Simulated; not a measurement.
## Single-point calculation of V2H

The run: single-point calculation of V2H (C2/m, 3 atoms in the cell). Method and program: DFT LDA, scalar-relativistic, plane waves, PAW, spin-polarised.

The structure derives from an entry of the Crystallography Open Database. Figures and captions count atoms from 1; the log counts them from 0 in places.

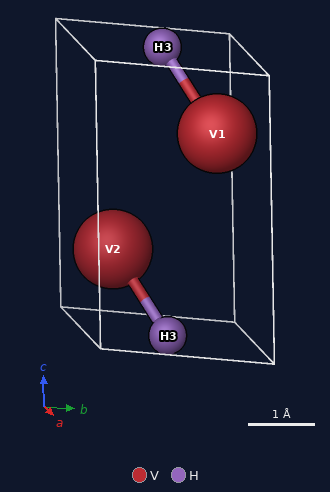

Figure 1. The structure as given in the input (ball-and-stick view of the cell of the calculation, seen slightly off an axis; atoms are numbered from 1 in the order of the input). An atom can appear more than once, as a periodic image.

Input file
```yaml
crystal:
  lattice:
    - [2.2300011438, -1.5000007694, 0.0]
    - [2.2300011438, 1.5000007694, 0.0]
    - [-0.4274702192, 0.0, 4.439472277]
  atoms:
    - { symbol: V, position: [0.75, 0.75, 0.75], spin: 1.0 }
    - { symbol: V, position: [0.25, 0.25, 0.25], spin: 1.0 }
    - { symbol: H, position: [0.5, 0.5, 0.0] }
basis:
  ecutwfc: 420
  ecutrho_ratio: 4
kpoints:
  mp_grid: { grid: [14, 14, 8] }
hamiltonian:
  xc: lda
scf:
  occupations: { method: gaussian, width: 0.05 }
output:
  forces: true
  stress: true
  eigenvalues: true
  populations: true
magnetization:
  spin_polarized: true
```

Command:
```bash
dft run input.yaml --threads 4 --pin off --max-ram 9216MiB --backend cpu --events-out ev --progress --plain --runs-dir out
```

The program's output
```
Engine: dft, x86_64-unknown-linux-gnu
Pseudopotentials: kind: paw
Pseudopotential: V, paw, valence charge 13, recommended cutoff 420 eV (normal), V.paw
Pseudopotential: H, paw, valence charge 1, recommended cutoff 420 eV (normal), H.paw
Functional definition: SPW92
  exchange = slater_x
  correlation = pw_c
Crystal: 3 atoms, lattice volume = 29.700 Å³
Basis set: ecut = 420 eV, 571 PW (Γ)
Bands: 19, of which v1, the nominal top of the filled ones, is band 14 counted from 1 (13 counted from 0)
Symmetry: 4 space group operations
Space group: C2/m (ITA 12), of the structure as read, at distance tolerance 3.1e-5 Å
Magnetic group: BNS 12.58 (UNI 65), of the structure as read, at distance tolerance 3.1e-5 Å
k-points: 429 of 1568
Non-local potential: V, projectors of the file, l = 0: 3, l = 1: 2, l = 2: 3, l = 3: 1
Non-local potential: H, projectors of the file, l = 0: 2, l = 1: 1
PAW form: soft (Blöchl's): semilocal exchange-correlation on the pseudo side does not see the compensation charge
PAW frozen core: V, regenerated for the run's functional, and the local potential with it (the file was generated under x = pbe(κ = 0.804, μ = 0.2195149727645171), c = pbe(β = 0.06672455060314922))
PAW one-centre angular grid: V, 590 points (default); XC on 64 Gauss nodes
PAW one-centre angular grid: H, 110 points (default); XC on 64 Gauss nodes
Initial density: superposition of atomic densities (chi_scale 0.1, normalization cell, long waves kept (reshape's long-wave potential 0.02 eV rms))
Starting moments: Σ|m| = 2 μB on 2 of 3 sites
Initial wavefunctions: pseudopotential atomic-orbital guess
Functional: x = slater, c = lda
SCF iter   1: F=—  HF=-5738.110081 eV  |F-HF|=—  |Δ(HF+E_count)|=         —  Δρ=1.08e-1 (↑1.08e-1 ↓4.06e-2)  dr2=2.64e0  dr2_m=1.14e0  M=0.110 μB ∫|m|=0.177 μB  β_m=0.30  ethr=3.10e-3  ⟨swp⟩=3.5  Hψ=60043  notcnv=0
Mixer restart at iter 1: flushing history
preconditioner: auto → none  [metal: Δε(μ)=0.002 eV  Ē_g=5.542 eV  σ=0.050 eV  W_gap=0.03  n_scr=6 (ndim 8)  ℏωp=22.6 eV  f_vac=0.000  D(μ)=1.58/eV (n_scr^D=20)  sad-step TF]
SCF iter   2: F=—  HF=-5736.701459 eV  |F-HF|=—  |Δ(HF+E_count)|=    1.41e0  Δρ=6.72e-2 (↑6.72e-2 ↓3.37e-2)  dr2=8.08e-1  dr2_m=5.67e-1  M=0.124 μB ∫|m|=0.158 μB  β_m=0.53  ethr=3.10e-3  ⟨swp⟩=2.7  Hψ=33359  notcnv=0  defer=986
SCF iter   3: F=—  HF=-5736.621755 eV  |F-HF|=—  |Δ(HF+E_count)|=   7.97e-2  Δρ=1.37e-2 (↑1.37e-2 ↓1.15e-2)  dr2=1.20e-2  dr2_m=3.94e-2  M=0.054 μB ∫|m|=0.063 μB  β_m=0.64  ethr=2.99e-3  ⟨swp⟩=2.0  Hψ=24758  notcnv=0  defer=986
SCF iter   4: F=—  HF=-5736.741896 eV  |F-HF|=—  |Δ(HF+E_count)|=   1.20e-1  Δρ=2.20e-3 (↑9.13e-4 ↓2.20e-3)  dr2=2.59e-3  dr2_m=3.50e-4  M=0.006 μB ∫|m|=0.010 μB  β_m=0.74  ethr=4.43e-5  ⟨swp⟩=2.9  Hψ=38368  notcnv=0  defer=974
SCF iter   5: F=—  HF=-5736.744761 eV  |F-HF|=—  |Δ(HF+E_count)|=   2.87e-3  Δρ=9.98e-4 (↑9.19e-4 ↓9.98e-4)  dr2=3.81e-3  dr2_m=9.23e-6  M=0.001 μB ∫|m|=0.002 μB  β_m=0.59  ethr=9.61e-6  ⟨swp⟩=2.2  Hψ=28425  notcnv=0  defer=974
SCF iter   6: F=—  HF=-5736.743613 eV  |F-HF|=—  |Δ(HF+E_count)|=   1.15e-3  Δρ=1.87e-4 (↑1.87e-4 ↓1.29e-4)  dr2=3.11e-5  dr2_m=1.34e-6  M=-0.000 μB ∫|m|=0.000 μB  β_m=0.62  ethr=9.61e-6  ⟨swp⟩=2.0  Hψ=21439  notcnv=0  defer=974
SCF iter   7: F=—  HF=-5736.743648 eV  |F-HF|=—  |Δ(HF+E_count)|=   3.54e-5  Δρ=4.36e-5 (↑4.36e-5 ↓3.95e-5)  dr2=3.05e-7  dr2_m=2.92e-7  M=0.000 μB ∫|m|=0.000 μB  β_m=0.67  ethr=1.15e-7  ⟨swp⟩=2.4  Hψ=25333  notcnv=0  defer=974
SCF iter   8: F=—  HF=-5736.743650 eV  |F-HF|=—  |Δ(HF+E_count)|=   2.20e-6  Δρ=1.88e-5 (↑1.88e-5 ↓6.93e-6)  dr2=1.23e-7  dr2_m=2.29e-8  M=-0.000 μB ∫|m|=0.000 μB  β_m=0.77  ethr=1.13e-9  ⟨swp⟩=2.0  Hψ=27899  notcnv=0  defer=974
SCF iter   9: F=—  HF=-5736.743651 eV  |F-HF|=—  |Δ(HF+E_count)|=   4.99e-7  Δρ=2.21e-6 (↑1.99e-6 ↓2.21e-6)  dr2=4.06e-10  dr2_m=9.82e-10  M=-0.000 μB ∫|m|=0.000 μB  β_m=0.84  ethr=4.56e-10  ⟨swp⟩=2.2  Hψ=23923  notcnv=0  defer=974
SCF iter  10: F=—  HF=-5736.743651 eV  |F-HF|=—  |Δ(HF+E_count)|=   3.67e-9  Δρ=2.96e-7 (↑2.39e-7 ↓2.96e-7)  dr2=1.51e-11  dr2_m=1.37e-11  M=-0.000 μB ∫|m|=0.000 μB  β_m=0.84  ethr=1.50e-12  ⟨swp⟩=2.0  Hψ=26859  notcnv=0  defer=974
SCF iter  11: F=-5736.743651 eV  HF=-5736.743651 eV  |F-HF|=0.00e0  |Δ(HF+E_count)|=  3.18e-11  Δρ=5.55e-8 (↑5.55e-8 ↓4.99e-8)  dr2=8.42e-13  dr2_m=2.92e-13  M=-0.000 μB ∫|m|=0.000 μB  ethr=1.00e-12  ⟨swp⟩=5.2  Hψ=48829  notcnv=0
SCF 1 converged in 11 iterations: F = -5736.743651 eV  dr2 = 8.42e-13
  greatest PAW one-centre occupation: 1.000 electrons in one spin orbital (limit 2), on the V atom at site 1 (counted from 0), in its partial waves of l = 0
```

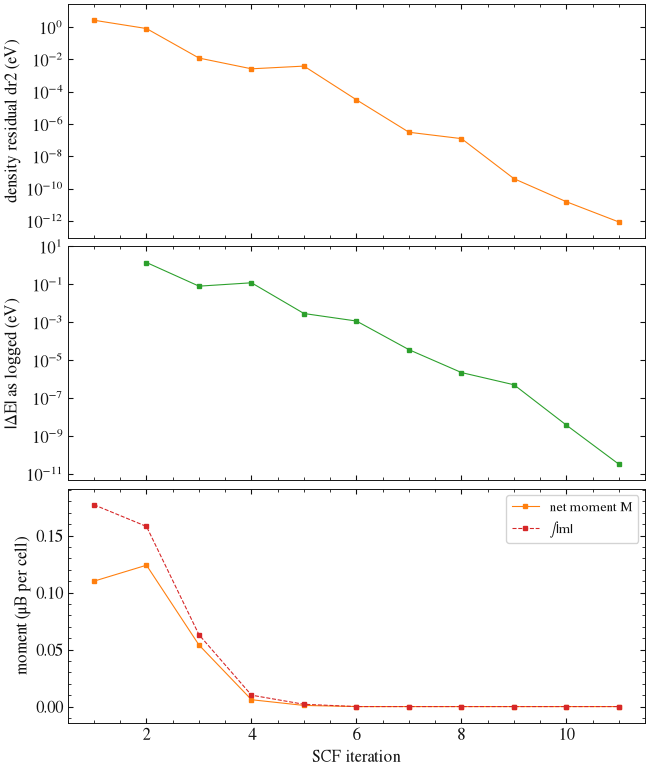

Figure 2. Convergence of the self-consistent field: density residual dr2, size of the energy change and magnetic moment against the SCF iteration. The residual falls almost steadily, with no more than small rises. The net moment goes from 0.1 to 0.0 μB per cell, and ∫|m| falls to zero.

```
WARN: the starting moments were not kept: the SCF closed with an absolute magnetisation of 7.5e-7 μB, where they sum to 2 μB in size (2 sites). That is at most 0.1 of that sum. Measured as dr2_m measures the in/out step, that magnetisation stands 1.0e-13 eV from none, at or under the dr2_threshold of 1.0e-7 eV: it is no larger than a step whose dr2_m would equal this threshold. The system may hold no moment; this SCF shows only that its start led to no more than that. To try another start: raise the starting moments (crystal.atoms[].spin, magnetization.per_species, magnetization.initial_magnetization, or on a non-collinear deck that types none of these the spinor_matrix: blocks that start its atoms; where the total moment is fixed, keep their sum and leave initial_magnetization as it is; typed ones take the place of any that the run laid by itself, positive ones on a crystal's lanthanoids without a Hubbard term where scf.initial_density.shell_occupations: [] is typed) or, if the notice of its spin-set hold's release reads "site moments contracting" or "site moments show no strong build", lengthen the hold (scf.mixing.spin_hold: { on: { confirm: 4 } }). Each may lead to a state that holds a moment. A second SCF, from the converged charge density, with the starting moments and any scf.initial_density.shell_occupations laid on it anew, would have followed, and was not run: the deck does not ask for one (magnetization.retry_lost_moments is false, the default). To let it run, set magnetization.retry_lost_moments: true and run the deck again, where that key's refused combinations let it; where memory then withholds it, that run's warning says so.
SCF converged after 11 iterations
Magnetization: -0.0000 μB (13.5000 up, 13.5000 down)
Absolute magnetization: 0.0000 μB (∫|ρ↑−ρ↓|, with the PAW one-centre terms)
Spin contamination: 0.0000 ħ² per cell (⟨S²⟩ above its minimum at these occupations)
Per-site moments (μB) at R_I (Å): [(-1.463202628322339e-7, 0.6809085472106199), (-1.4632026267313655e-7, 0.6809085472106199), (-1.56860015564612e-8, 0.6809085472106199)]
Free energy (F): -5736.743651 eV
Harris-Foulkes:  -5736.743651 eV  (|F-HF|=0.00e0)
Internal energy: -5736.740799 eV  (E = F + TS)
E sigma→0 (E₀):  -5736.742225 eV
Entropy (-TS):   -0.002851 eV (-0.950 meV/atom)
Fermi energy:    15.126837 eV
--- Per-component energies (eV) ---
  E_band       = -319.120725
  E_kinetic    = 686.545439
  E_local      = -1893.999121  (includes V_loc(G=0)·N_el)
  E_nonlocal   = -81.032687
  E_hartree    = 854.317544
  E_xc         = -268.108521
  E_vxc        = -342.089377  (∫ρ·V_xc dr)
  E_paw        = -2123.292120  (= ΣΔE_a)
  E_vpaw       = -397.179308  (= ΣTr[D̂ρ^β])
  E_aug_tail   = -0.000750  (compensation charges beyond the density's cutoff)
  E_ewald      = -2911.862883
  E_core_change = 0.692300  (= ΣΔE_core)
  E_smearing   = -0.002851  (= −TS)
  E_closure    = -0.000000  (closes the sum)
  Σ components = -5736.743651   (vs F -5736.743651, Δ=0.00e0)
--- Forces (eV/Å), atoms counted from 1 ---
  atom   1  V      1.15080210     0.00000000    -1.36922226
  atom   2  V     -1.15080210    -0.00000000     1.36922226
  atom   3  H     -0.00000000     0.00000000     0.00000000
  max |Σ_I F_I| component: 2.22e-16 eV/Å
--- Stress (GPa, compression-positive) ---
       -9.561004       0.000000      -7.953403
        0.000000     -18.189662      -0.000000
       -7.953403      -0.000000     -12.218592
  P = ⅓ Tr σ = -13.3231 GPa (-133.231 kbar)
--- Band table (eV; the first three rows and the last of 858) ---
  k-point 0 ↑: bands = ["-48.1735", "-48.0317", "-22.6647", "-22.1129", "-21.9627", "-21.9459", "-21.9184", "-21.9172", "6.1446", "11.8621", "13.8074", "14.0980", "15.1212", "15.1263", "15.7396", "16.3591", "16.6996", "17.0977", "17.4647"]
  k-point 1 ↑: bands = ["-48.1681", "-48.0371", "-22.6383", "-22.1056", "-21.9810", "-21.9456", "-21.9289", "-21.9248", "6.2387", "11.7103", "13.8070", "14.1422", "15.1205", "15.1459", "15.7534", "16.3941", "16.6649", "17.0178", "17.4220"]
  k-point 2 ↑: bands = ["-48.1530", "-48.0526", "-22.5628", "-22.0847", "-22.0535", "-21.9462", "-21.9449", "-21.9375", "6.4896", "11.2908", "13.8941", "14.2690", "15.0792", "15.1243", "15.8961", "16.4440", "16.5594", "16.8844", "17.3054"]
  k-point 428 ↓: bands = ["-47.9849", "-47.9812", "-22.5761", "-22.5396", "-22.2358", "-22.2255", "-22.1958", "-22.1808", "8.7160", "12.7557", "13.0621", "13.5775", "15.5019", "15.9133", "15.9473", "16.1720", "18.3908", "18.4125", "19.7037"]
--- Löwdin populations: 3 sites ---
  site symbol       q [e]    m [muB]
     0      V     12.7594    -0.0000
     1      V     12.7594    -0.0000
     2      H      1.2105    -0.0000
  spilling = 0.010024 (of n_electrons = 27.000000)
```

File populations.tsv
```
# site	symbol	l	j	q_up	q_dn
# orbitals = lowdin
# n_electrons = 27.000000
# spilling = 0.010024
0	V	0_3S	-	0.992623	0.992623
0	V	0_4S	-	0.357956	0.357956
0	V	1_3P	-	2.994718	2.994718
0	V	2_3D	-	2.034425	2.034425
1	V	0_3S	-	0.992623	0.992623
1	V	0_4S	-	0.357956	0.357956
1	V	1_3P	-	2.994718	2.994718
1	V	2_3D	-	2.034425	2.034425
2	H	0_1S	-	0.605229	0.605229
```

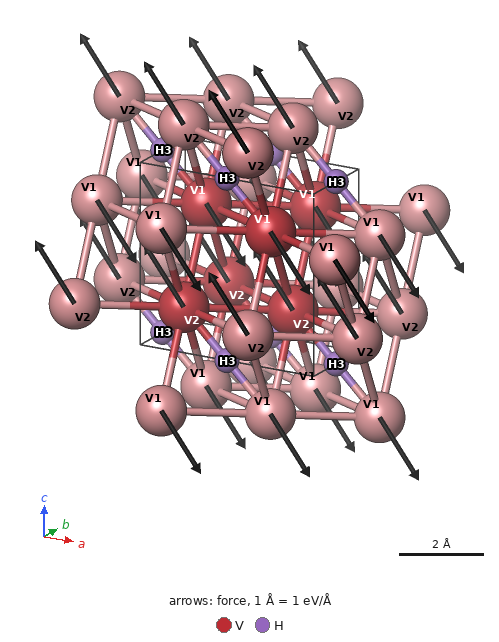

Figure 3. Forces on the atoms as black arrows (ball-and-stick view of the cell 2 times as large as that of the calculation, set on its symmetry axes, seen slightly off an axis; neighbours outside the cell are drawn fainter; atoms are numbered from 1 in the order of the input). The largest act on V1, V2 (1.79 eV/Å). The geometry is not a stationary point of this energy.

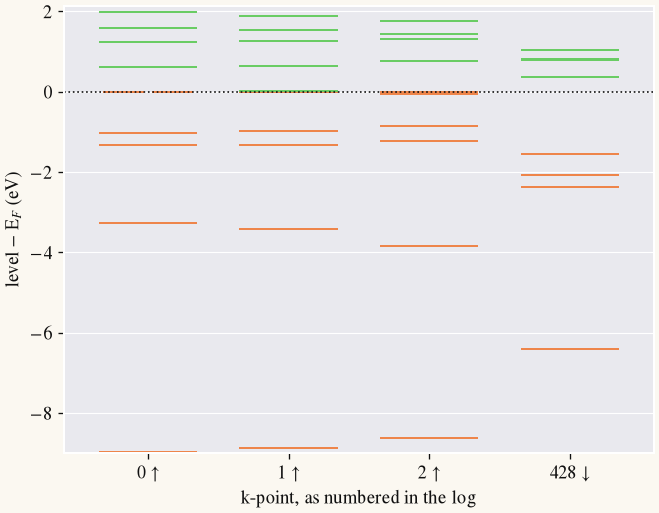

Figure 4. Kohn–Sham levels near the Fermi level (dotted) at the few k-points that the log prints; levels within 0.02 eV of each other stand side by side. The system is metallic on the full mesh.

Summary

```csv
quantity,value
outcome,converged
space group (tolerance 0.01 Å),C2/m (12)
electrons treated,27
free energy,−5736.7437 eV
Fermi energy,15.127 eV
gap on the k-point mesh,none (metallic)
net moment of the cell,0.00 μB
integrated absolute moment,0.00 μB
pressure,−13.32 GPa
largest force (length of the vector),1.789 eV/Å
hardware,"4 threads of AMD EPYC (Zen 5), 32 GiB of memory available, shared host"
wall time,6.4 s (CPU time 21 s)
peak memory,0.71 GiB
```

Warnings of the run: some starting moments were not kept.
